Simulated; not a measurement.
# 1T-CdBr₂ monolayer compressed by 3 %: simulated valence spectra at two photon energies

1T-CdBr₂ monolayer compressed by 3 %, a = 3.832 Å in the plane. Calculated with the PBEsol functional (a plane-wave cutoff of 420 eV and 12 × 12 × 1 k-points). Each shell's density of states is weighted with its atomic cross section and broadened (Gaussian of 0.6 eV, Lorentzian of 0.1 eV growing by 0.03 eV per eV of depth). Atoms further below the surface count less.

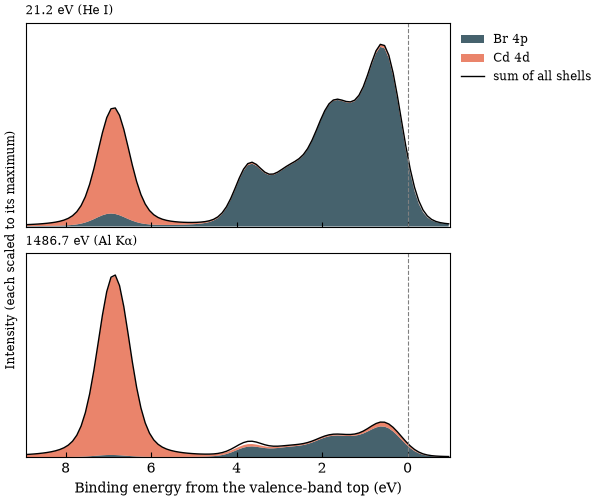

At 21.2 eV the plotted intensity is mostly Br 4p (79 %) with Cd 4d (21 %). At 1486.7 eV the plotted intensity is mostly Cd 4d (71 %) with Br 4p (27 %). The share of Cd 4d grows the most on going to the higher photon energy. Between 21.2 and 1486.7 eV the cross section per electron falls by a factor of 3600 for Br 4p and of 380 for Cd 4d. Deeper filled states (mostly Br 4s, near 13.7 eV) aren't shown.

The levels are Kohn–Sham ones, so measured peaks can lie elsewhere, and satellites and background are missing. PBEsol puts filled localised shells such as Cd 4d too high; measured ones lie deeper as a rule.

Run time: 4.6 s on 4 threads of Arm Neoverse V1, shared host (SCF, states at listed k-points and DOS, PBEsol, CdBr2, 3 atoms, k-mesh 12×12×1, cutoff 420 eV).
